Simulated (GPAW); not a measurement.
Two runs on F (C2/c).

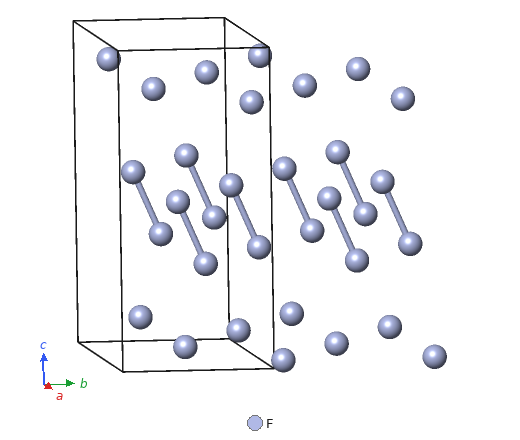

The structure (fluorine light blue). Bonds to atoms that aren't drawn are left out. 2×2×1 conventional cells are drawn.

It takes space group C2/c (No. 15, monoclinic). Conventional cell: a = 5.113 Å, b = 3.168 Å, c = 6.622 Å, α = 90.00°, β = 94.87°, γ = 90.00°. F has 1 F at 1.41 Å nearest.

```cif
data_structure
_symmetry_space_group_name_H-M 'P 1'
_symmetry_Int_Tables_number 1
_cell_length_a 3.0073
_cell_length_b 3.0073
_cell_length_c 6.6216
_cell_angle_alpha 94.138
_cell_angle_beta 94.138
_cell_angle_gamma 63.569
_cell_volume 53.43
loop_
_atom_site_label
_atom_site_type_symbol
_atom_site_fract_x
_atom_site_fract_y
_atom_site_fract_z
_atom_site_occupancy
F1 F 0.59583 0.91534 0.59796 1
F2 F 0.08466 0.40417 0.90204 1
F3 F 0.40417 0.08466 0.40204 1
F4 F 0.91534 0.59583 0.09796 1
```

The cell and positions are those that the Materials Project relaxed with its own functionals (PBE, PBE+U or r2SCAN), kept fixed.

The first (GPAW, G0W0 on LDA, PAW, 4×4×2 mesh, 56 bands, screening to 60 eV, Godby-Needs plasmon pole) moved the gap on the mesh from 2.52 eV to 9.28 eV.

Q: What gap does the second give (GPAW, one-shot HSE06 on LDA, PAW, 4×4×2 mesh, static)?

5.94 eV, that is −3.35 eV from the first. A hybrid holds a fixed share of exchange, and no screening is computed.

The 4×4×2 mesh is coarse for this cell, which bears on the long-range parts of exchange and screening.

Measured cost of this study's runs, whether or not they are used above (GPAW, F, 4 atoms, cutoff 600 eV), all on 4 MPI ranks of Arm Neoverse N1, shared host:

| run | level | k-mesh | bands | screening cutoff | frequencies | wall time |
| --- | --- | --- | --- | --- | --- | --- |
| SCF | LDA | 8×8×4 | – | – | – | 42 s |
| states at fixed density | LDA | 4×4×2 | 131 | – | – | 54 s |
| G0W0 | LDA | 4×4×2 | 56 | 60 eV | plasmon pole | 42 s |
| hybrid levels | HSE06 on LDA | 4×4×2 | – | – | – | 3.9 s |

Each time is that of one step. Some steps read the files of earlier runs, which need not all be listed here.

[Paths, hosts, dates, memory and timing lines, banners, echoed tables and standing remarks are left out of the program output.]

[Logs are printed without paths, hosts, clocks, repeated set-up lines and the standing remarks that a program may print on its own settings, such as how far it seeks lower states.]

[Runs of the session that timed out or met a known fault of the program may be left out.]

[Hosts, paths, dates, database ids (printed as entryN), source tags and the programs' standing remarks are cut or masked in the printed files.]
